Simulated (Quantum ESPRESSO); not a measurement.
# Infrared lines of KCl

Sylvite (KCl), cubic, space group Fm3̄m (No. 225); a = 6.380 Å. Zone-centre modes computed with PBE in Quantum ESPRESSO (a plane-wave cutoff of 1007 eV and 6 × 6 × 6 k-points), at the computed lattice constants. Each line is drawn with a width of 4 cm⁻¹, chosen for the plot; the lines are those of transverse modes, and the longitudinal ones of polar modes lie higher.

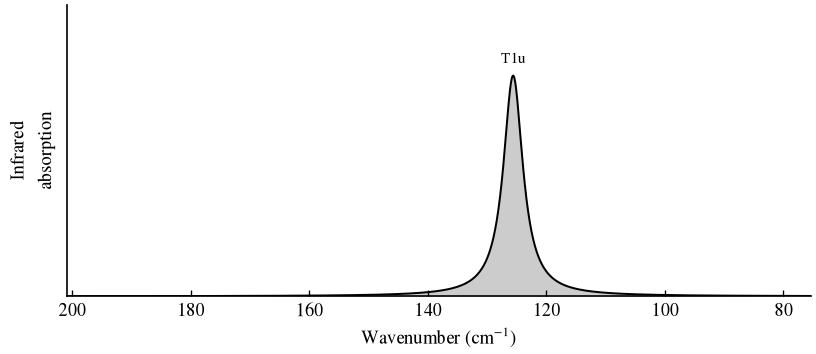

With two atoms in the primitive cell there are 3 optical modes. The two transverse ones lie at 125.6 cm⁻¹; the longitudinal one is lifted by its electric field.

Wall times in the study that this comes from, which may hold more runs than are used here (PBE, KCl, 2 atoms, k-mesh 6×6×6, cutoff 74 Ry), on shared hosts:

| program | run | q-mesh | hardware | wall time |
| --- | --- | --- | --- | --- |
| Quantum ESPRESSO's pw.x | SCF | – | 2 MPI ranks of Intel Xeon Platinum 8488C (Sapphire Rapids) | 8.2 s |
| Quantum ESPRESSO's ph.x | phonons by linear response | 2×2×2 | 2 MPI ranks of Intel Xeon Platinum 8488C (Sapphire Rapids) | 6.9 min |
| Quantum ESPRESSO's dynmat.x | zone-centre modes, IR and Raman | – | 1 thread of Intel Xeon Platinum 8488C (Sapphire Rapids) | 0.68 s |

Each time is that of one step. Some steps read the files of earlier runs, which need not all be listed here.

[This study's Quantum ESPRESSO runs used version 7.5.]
